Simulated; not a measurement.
## Geometry relaxation, with input and output: Hf3N4F (part 1 of 3)

- system: Hf3N4F (slab, 8 atoms in the cell)
- method: DFT PBEsol, scalar-relativistic, plane waves, PAW, no spin polarisation

The structure derives from an entry of the Crystallography Open Database. The input holds or restrains some coordinates. Forces given for the steps count only the free coordinates. It belongs to a series of runs on one base structure; here: F put at a hollow N-Hf site.

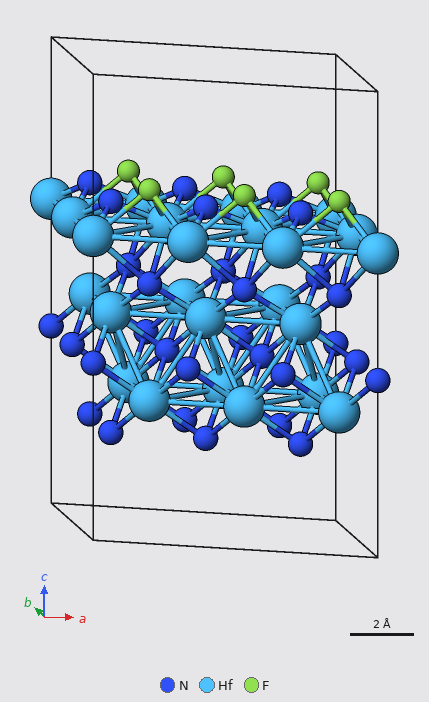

The input geometry (ball-and-stick view of the 3 × 2 repeat of the cell, with the vacuum cut short, seen slightly off an axis). An atom can appear more than once, as a periodic image.

Key numbers:

```json
{"quantity": "outcome", "value": "converged under the restraints of the input"}
{"quantity": "electrons treated", "value": "105"}
{"quantity": "free energy", "value": "−49116.8909 eV"}
{"quantity": "work function, top face", "value": "5.93 eV"}
{"quantity": "work function, bottom face", "value": "8.35 eV"}
{"quantity": "Fermi energy", "value": "2.000 eV"}
{"quantity": "gap on the k-point mesh", "value": "none (metallic)"}
{"quantity": "final volume", "value": "235.13 Å³"}
{"quantity": "work function (upper face)", "value": "5.93 eV"}
{"quantity": "largest force (length of the vector) at the end, held atoms and coordinates included", "value": "3.742 eV/Å"}
{"quantity": "hardware", "value": "2 threads of Intel Xeon (Granite Rapids), 32 GiB of memory available, shared host"}
{"quantity": "wall time", "value": "2 min (CPU time 3.8 min)"}
{"quantity": "peak memory", "value": "0.64 GiB"}
```

Warnings of the run: the exchange-correlation potential is rough where the density is thin. Spin–orbit coupling is left out, which matters for Hf. The cell holds an odd number of electrons but the run has no spin polarisation, so a band is left half filled.

The input:
```yaml
crystal:
  lattice:
    - [3.1830776023, 0.0, 0.0]
    - [-1.5915388012, 2.7566260658, 0.0]
    - [0.0, 0.0, 26.7969159374]
  atoms:
    - { symbol: "N", position: [0.3333333333, 0.6666666667, 0.3172006816] }
    - { symbol: Hf, position: [0.6666666667, 0.3333333333, 0.3656945453] }
    - { symbol: "N", position: [0.0, 0.0, 0.414188409] }
    - { symbol: Hf, position: [0.3333333333, 0.6666666667, 0.4632402669] }
    - { symbol: "N", position: [0.6666666667, 0.3333333333, 0.5076141085] }
    - { symbol: Hf, position: [0.0, 0.0, 0.5685910099] }
    - { symbol: "N", position: [0.3333333333, 0.6666666667, 0.5980476649] }
    - { symbol: F, position: [0.6666666667, 0.3333333333, 0.6219310104] }
basis:
  ecutwfc: 420
kpoints:
  mp_grid: { grid: [9, 9, 1] }
hamiltonian:
  xc: pbesol
scf:
  occupations: { method: gaussian, width: 0.1 }
output:
  forces: true
  eigenvalues: true
  write_density: true
  write_potential: true
  elf: true
  volumetric_format: npy
relax:
  adjacent_minimum: "off"
  f_tol: 0.03
  max_steps: 70
  constraints: [{ sites: [0, 1, 2] }]
efield:
  axis: 3
  dipole_correction: true
  ramp_width: 0.04
```

Launch command:
```bash
dft run input.yaml --threads 2 --pin off --max-ram 5120MiB --backend cpu --events-out ev --progress --plain --runs-dir out
```

Log:
```
Engine: dft, x86_64-unknown-linux-gnu
Pseudopotentials: kind: paw
Pseudopotential: N, paw, valence charge 5, recommended cutoff 420 eV (normal), N.paw
Pseudopotential: Hf, paw, valence charge 26, recommended cutoff 420 eV (normal), Hf.paw
Pseudopotential: F, paw, valence charge 7, recommended cutoff 420 eV (normal), F.paw
Functional definition: PBEsol
  exchange = pbesol_x
  correlation = pbesol_c
Crystal: 8 atoms, lattice volume = 235.131 Å³
Basis set: ecut = 420 eV, 4613 PW (Γ), exchange–correlation on 48×48×360 points (8 copies of the dense FFT grid, shifted against one another)
Bands: 63, of which v1, the nominal top of the filled ones, is band 53 counted from 1 (52 counted from 0)
Symmetry: 6 space group operations
Space group: P3m1 (ITA 156), of the structure as read, at distance tolerance 6.2e-5 Å
k-points: 12 of 81 (time reversal used)
Non-local potential: N, projectors of the file, l = 0: 2, l = 1: 2, l = 2: 1
Non-local potential: Hf, projectors of the file, l = 0: 3, l = 1: 2, l = 2: 2, l = 3: 3
Non-local potential: F, projectors of the file, l = 0: 2, l = 1: 2, l = 2: 1
PAW form: soft (Blöchl's): semilocal exchange-correlation on the pseudo side does not see the compensation charge
PAW frozen core: N, regenerated for the run's functional, and the local potential with it (the file was generated under x = pbe(κ = 0.804, μ = 0.2195149727645171), c = pbe(β = 0.06672455060314922))
PAW frozen core: Hf, regenerated for the run's functional, and the local potential with it (the file was generated under x = pbe(κ = 0.804, μ = 0.2195149727645171), c = pbe(β = 0.06672455060314922))
PAW frozen core: F, regenerated for the run's functional, and the local potential with it (the file was generated under x = pbe(κ = 0.804, μ = 0.2195149727645171), c = pbe(β = 0.06672455060314922))
PAW one-centre angular grid: N, 110 points (default); XC on 64 Gauss nodes
PAW one-centre angular grid: Hf, 590 points (default); XC on 64 Gauss nodes
PAW one-centre angular grid: F, 110 points (default); XC on 64 Gauss nodes
Initial density: superposition of atomic densities (neutral atoms: chi_scale 0, normalization atom), corrected by the library's trained network
Initial wavefunctions: pseudopotential atomic-orbital guess
Functional: x = pbesol(κ = 0.804, μ = 0.12345679012345678), c = pbesol(β = 0.046)
SCF iter   1: F=—  HF=-49112.920188 eV  |F-HF|=—  |Δ(HF+E_count)|=         —  Δρ=1.43e-2  dr2=1.30e0  ethr=1.77e-3  p=0.095 e·Å  D=7.31e-2 V/Å  ΔV_dip=-1.96 eV  dr2_dipole=1.29e-3  V_vac-E_F(+/−)=6.44/8.40 eV  ⟨swp⟩=7.1  Hψ=3257  notcnv=0  defer=13
efield: sawtooth ramp at fractional position 0.9496 (placed from the atoms, in the widest stretch of the axis that holds none; the zero of the levels goes with the place), width 0.0400; the density the first Hamiltonian is built on has a dipole p = 0.095 e·Å; the dipole correction subtracts the counter field D = 7.31e-2 V/Å, which shifts the + side's vacuum level by -1.96 eV against the − side's; the planar-averaged density in the ramp window peaks in size at 9.4e-6 e/Å³
preconditioner: auto → LDOS  [insulator: Δε(μ)=0.133 eV  Ē_g=17.010 eV  σ=0.100 eV  W_gap=0.65  n_scr=50 (ndim 8)  ℏωp=24.1 eV  f_vac=0.616  D(μ)=1.16/eV (n_scr^D=8)  ε∞_Penn≈3.0  β→1.0]
SCF iter   2: F=—  HF=-49113.012436 eV  |F-HF|=—  |Δ(HF+E_count)|=   9.22e-2  Δρ=1.65e-2  dr2=3.96e0  ethr=1.24e-3  p=0.044 e·Å  D=3.39e-2 V/Å  ΔV_dip=-0.91 eV  dr2_dipole=2.64e-1  V_vac-E_F(+/−)=7.43/8.33 eV  ⟨swp⟩=4.0  Hψ=1595  notcnv=0  defer=51  recentre
SCF iter   3: F=—  HF=-49112.764300 eV  |F-HF|=—  |Δ(HF+E_count)|=   2.48e-1  Δρ=5.12e-3  dr2=2.46e-1  ethr=1.24e-3  p=0.084 e·Å  D=6.48e-2 V/Å  ΔV_dip=-1.74 eV  dr2_dipole=1.73e-3  V_vac-E_F(+/−)=6.56/8.29 eV  ⟨swp⟩=3.8  Hψ=1284  notcnv=0  defer=44
SCF iter   4: F=—  HF=-49112.743006 eV  |F-HF|=—  |Δ(HF+E_count)|=   2.13e-2  Δρ=2.70e-3  dr2=5.24e-2  ethr=2.35e-4  p=0.083 e·Å  D=6.38e-2 V/Å  ΔV_dip=-1.71 eV  dr2_dipole=6.95e-3  V_vac-E_F(+/−)=6.51/8.22 eV  ⟨swp⟩=2.0  Hψ=1186  notcnv=0  defer=49
SCF iter   5: F=—  HF=-49112.737011 eV  |F-HF|=—  |Δ(HF+E_count)|=   6.00e-3  Δρ=4.35e-4  dr2=9.43e-4  ethr=4.99e-5  p=0.080 e·Å  D=6.12e-2 V/Å  ΔV_dip=-1.64 eV  dr2_dipole=1.13e-4  V_vac-E_F(+/−)=6.55/8.20 eV  ⟨swp⟩=2.1  Hψ=1147  notcnv=0  defer=46
SCF iter   6: F=—  HF=-49112.737059 eV  |F-HF|=—  |Δ(HF+E_count)|=   4.76e-5  Δρ=1.72e-4  dr2=7.37e-5  ethr=8.98e-7  p=0.079 e·Å  D=6.06e-2 V/Å  ΔV_dip=-1.62 eV  dr2_dipole=5.33e-7  V_vac-E_F(+/−)=6.55/8.18 eV  ⟨swp⟩=2.9  Hψ=1348  notcnv=0  defer=46
SCF iter   7: F=-49112.737076 eV  HF=-49112.737076 eV  |F-HF|=1.79e-8  |Δ(HF+E_count)|=   1.71e-5  Δρ=6.04e-5  dr2=1.23e-5  ethr=2.14e-8  p=0.078 e·Å  D=6.03e-2 V/Å  ΔV_dip=-1.62 eV  dr2_dipole=1.30e-6  V_vac-E_F(+/−)=6.55/8.17 eV  ⟨swp⟩=26.7  Hψ=10911  notcnv=0
SCF 1 converged in 7 iterations: F = -49112.737076 eV  dr2 = 1.23e-5
  greatest PAW one-centre occupation: 0.998 electrons in one spin orbital (limit 2), on the Hf atom at site 5 (counted from 0), in its partial waves of l = 3
relax step   1: F+E_penalty+E_count = -49112.73707605 eV  Δ(F+E_penalty+E_count) = +0.000e0 eV  max|allowed force component| = 3.414e0 eV/Å  Δτ_max = 0.0000 Å  (7 SCF iters, dr2 threshold 2.25e-5 eV, accepted)
Initial density: handed on by an earlier stage of this run
Initial wavefunctions: those handed on with the density
SCF iter   1: F=—  HF=-49113.704372 eV  |F-HF|=—  |Δ(HF+E_count)|=         —  Δρ=3.08e-2  dr2=2.58e1  ethr=3.10e-3  p=0.078 e·Å  D=6.03e-2 V/Å  ΔV_dip=-1.62 eV  dr2_dipole=1.10e1  V_vac-E_F(+/−)=6.71/8.32 eV  ⟨swp⟩=4.1  Hψ=1860  notcnv=0  defer=22
efield: sawtooth ramp at fractional position 0.9496 (handed on by an earlier solve), width 0.0400; the density the first Hamiltonian is built on has a dipole p = 0.078 e·Å; the dipole correction subtracts the counter field D = 6.03e-2 V/Å, which shifts the + side's vacuum level by -1.62 eV against the − side's; the planar-averaged density in the ramp window peaks in size at 2.1e-6 e/Å³
preconditioner: auto → LDOS  [metal: Δε(μ)=0.023 eV  Ē_g=16.942 eV  σ=0.100 eV  W_gap=0.13  n_scr=50 (ndim 8)  ℏωp=24.1 eV  f_vac=0.613  D(μ)=9.40/eV (n_scr^D=100)  β→1.0]
SCF iter   2: F=—  HF=-49113.403209 eV  |F-HF|=—  |Δ(HF+E_count)|=   3.01e-1  Δρ=4.28e-3  dr2=5.35e-2  ethr=3.10e-3  p=0.035 e·Å  D=2.73e-2 V/Å  ΔV_dip=-0.73 eV  dr2_dipole=1.54e-2  V_vac-E_F(+/−)=7.47/8.20 eV  ⟨swp⟩=2.0  Hψ=917  notcnv=0  defer=37
SCF iter   3: F=—  HF=-49113.422756 eV  |F-HF|=—  |Δ(HF+E_count)|=   1.95e-2  Δρ=2.20e-3  dr2=1.72e-2  ethr=5.09e-5  p=0.036 e·Å  D=2.76e-2 V/Å  ΔV_dip=-0.74 eV  dr2_dipole=5.36e-4  V_vac-E_F(+/−)=7.43/8.16 eV  ⟨swp⟩=3.0  Hψ=1781  notcnv=0  defer=46
SCF iter   4: F=—  HF=-49113.419528 eV  |F-HF|=—  |Δ(HF+E_count)|=   3.23e-3  Δρ=8.79e-4  dr2=5.71e-3  ethr=1.64e-5  p=0.035 e·Å  D=2.67e-2 V/Å  ΔV_dip=-0.71 eV  dr2_dipole=1.79e-3  V_vac-E_F(+/−)=7.47/8.19 eV  ⟨swp⟩=2.0  Hψ=1390  notcnv=0  defer=45
SCF iter   5: F=—  HF=-49113.419705 eV  |F-HF|=—  |Δ(HF+E_count)|=   1.76e-4  Δρ=3.81e-4  dr2=9.18e-4  ethr=5.44e-6  p=0.034 e·Å  D=2.58e-2 V/Å  ΔV_dip=-0.69 eV  dr2_dipole=2.19e-4  V_vac-E_F(+/−)=7.49/8.18 eV  ⟨swp⟩=2.0  Hψ=1135  notcnv=0  defer=45
SCF iter   6: F=—  HF=-49113.419709 eV  |F-HF|=—  |Δ(HF+E_count)|=   4.05e-6  Δρ=1.56e-4  dr2=9.90e-5  ethr=9.52e-8  p=0.033 e·Å  D=2.55e-2 V/Å  ΔV_dip=-0.68 eV  dr2_dipole=2.67e-5  V_vac-E_F(+/−)=7.50/8.18 eV  ⟨swp⟩=24.1  Hψ=11182  notcnv=0
SCF iter   7: F=-49113.419759 eV  HF=-49113.419739 eV  |F-HF|=1.94e-5  |Δ(HF+E_count)|=   3.07e-5  Δρ=5.28e-5  dr2=3.81e-6  ethr=9.43e-8  p=0.033 e·Å  D=2.54e-2 V/Å  ΔV_dip=-0.68 eV  dr2_dipole=1.87e-8  V_vac-E_F(+/−)=7.50/8.18 eV  ⟨swp⟩=17.0  Hψ=9572  notcnv=0
SCF 2 converged in 7 iterations: F = -49113.419759 eV  dr2 = 3.81e-6
relax step   2: F+E_penalty+E_count = -49113.41975873 eV  Δ(F+E_penalty+E_count) = -6.827e-1 eV  max|allowed force component| = 2.576e0 eV/Å  Δτ_max = 0.1930 Å  (7 SCF iters, dr2 threshold 1.00e-4 eV, accepted)
[... from here on the SCF iterations and repeated set-up lines of each step are left out, up to the last step ...]
SCF 3 converged in 14 iterations: F = -49113.853530 eV  dr2 = 2.99e-5
relax step   3: F+E_penalty+E_count = -49113.85353015 eV  Δ(F+E_penalty+E_count) = -4.338e-1 eV  max|allowed force component| = 4.133e-1 eV/Å  Δτ_max = 0.1999 Å  (14 SCF iters, dr2 threshold 1.00e-4 eV, accepted)
SCF 4 converged in 7 iterations: F = -49113.863049 eV  dr2 = 7.08e-6
relax step   4: F+E_penalty+E_count = -49113.86304926 eV  Δ(F+E_penalty+E_count) = -9.519e-3 eV  max|allowed force component| = 2.697e-1 eV/Å  Δτ_max = 0.0615 Å  (7 SCF iters, dr2 threshold 1.07e-5 eV, accepted)
SCF 5 converged in 9 iterations: F = -49113.868228 eV  dr2 = 3.02e-6
relax step   5: F+E_penalty+E_count = -49113.86822760 eV  Δ(F+E_penalty+E_count) = -5.178e-3 eV  max|allowed force component| = 1.976e-1 eV/Å  Δτ_max = 0.0274 Å  (9 SCF iters, dr2 threshold 4.55e-6 eV, accepted)
SCF 6 converged in 9 iterations: F = -49113.876165 eV  dr2 = 3.86e-6
relax step   6: F+E_penalty+E_count = -49113.87616468 eV  Δ(F+E_penalty+E_count) = -7.937e-3 eV  max|allowed force component| = 2.415e-1 eV/Å  Δτ_max = 0.0233 Å  (9 SCF iters, dr2 threshold 1.66e-5 eV, accepted)
SCF 7 converged in 10 iterations: F = -49114.041041 eV  dr2 = 9.39e-6
relax step   7: F+E_penalty+E_count = -49114.04104135 eV  Δ(F+E_penalty+E_count) = -1.649e-1 eV  max|allowed force component| = 1.221e0 eV/Å  Δτ_max = 0.1334 Å  (10 SCF iters, dr2 threshold 3.13e-5 eV, accepted)
SCF 8 converged in 7 iterations: F = -49114.656705 eV  dr2 = 2.17e-5
relax step   8: F+E_penalty+E_count = -49114.65670547 eV  Δ(F+E_penalty+E_count) = -6.157e-1 eV  max|allowed force component| = 3.524e0 eV/Å  Δτ_max = 0.1958 Å  (7 SCF iters, dr2 threshold 1.00e-4 eV, accepted)
SCF 9 converged in 9 iterations: F = -49115.840517 eV  dr2 = 2.02e-5
relax step   9: F+E_penalty+E_count = -49115.84051663 eV  Δ(F+E_penalty+E_count) = -1.184e0 eV  max|allowed force component| = 3.871e0 eV/Å  Δτ_max = 0.1946 Å  (9 SCF iters, dr2 threshold 1.00e-4 eV, accepted)
SCF 10 converged in 10 iterations: F = -49116.370749 eV  dr2 = 1.53e-5
relax step  10: F+E_penalty+E_count = -49116.37074929 eV  Δ(F+E_penalty+E_count) = -5.302e-1 eV  max|allowed force component| = 1.522e0 eV/Å  Δτ_max = 0.1949 Å  (10 SCF iters, dr2 threshold 1.00e-4 eV, accepted)
SCF 11 converged in 8 iterations: F = -49116.603904 eV  dr2 = 2.88e-5
relax step  11: F+E_penalty+E_count = -49116.60390420 eV  Δ(F+E_penalty+E_count) = -2.332e-1 eV  max|allowed force component| = 5.826e-1 eV/Å  Δτ_max = 0.1945 Å  (8 SCF iters, dr2 threshold 1.00e-4 eV, accepted)
SCF 12 converged in 8 iterations: F = -49116.732207 eV  dr2 = 3.92e-6
relax step  12: F+E_penalty+E_count = -49116.73220693 eV  Δ(F+E_penalty+E_count) = -1.283e-1 eV  max|allowed force component| = 3.431e-1 eV/Å  Δτ_max = 0.1948 Å  (8 SCF iters, dr2 threshold 4.97e-5 eV, accepted)
SCF 13 converged in 8 iterations: F = -49116.815645 eV  dr2 = 6.37e-6
relax step  13: F+E_penalty+E_count = -49116.81564510 eV  Δ(F+E_penalty+E_count) = -8.344e-2 eV  max|allowed force component| = 1.748e-1 eV/Å  Δτ_max = 0.1949 Å  (8 SCF iters, dr2 threshold 1.73e-5 eV, accepted)
SCF 14 converged in 9 iterations: F = -49116.862115 eV  dr2 = 2.85e-6
relax step  14: F+E_penalty+E_count = -49116.86211505 eV  Δ(F+E_penalty+E_count) = -4.647e-2 eV  max|allowed force component| = 8.195e-2 eV/Å  Δτ_max = 0.1942 Å  (9 SCF iters, dr2 threshold 7.94e-6 eV, accepted)
SCF 15 converged in 12 iterations: F = -49116.884272 eV  dr2 = 3.76e-8
relax step  15: F+E_penalty+E_count = -49116.88427237 eV  Δ(F+E_penalty+E_count) = -2.216e-2 eV  max|allowed force component| = 8.523e-2 eV/Å  Δτ_max = 0.2000 Å  (12 SCF iters, dr2 threshold 1.48e-6 eV, accepted)
SCF 16 converged in 11 iterations: F = -49116.886904 eV  dr2 = 3.19e-7
relax step  16: F+E_penalty+E_count = -49116.88690399 eV  Δ(F+E_penalty+E_count) = -2.632e-3 eV  max|allowed force component| = 1.703e-1 eV/Å  Δτ_max = 0.1132 Å  (11 SCF iters, dr2 threshold 1.60e-6 eV, accepted)
SCF 17 converged in 8 iterations: F = -49116.890561 eV  dr2 = 1.00e-5
relax step  17: F+E_penalty+E_count = -49116.89056052 eV  Δ(F+E_penalty+E_count) = -3.657e-3 eV  max|allowed force component| = 5.353e-2 eV/Å  Δτ_max = 0.0710 Å  (8 SCF iters, dr2 threshold 2.90e-5 eV, accepted)
```
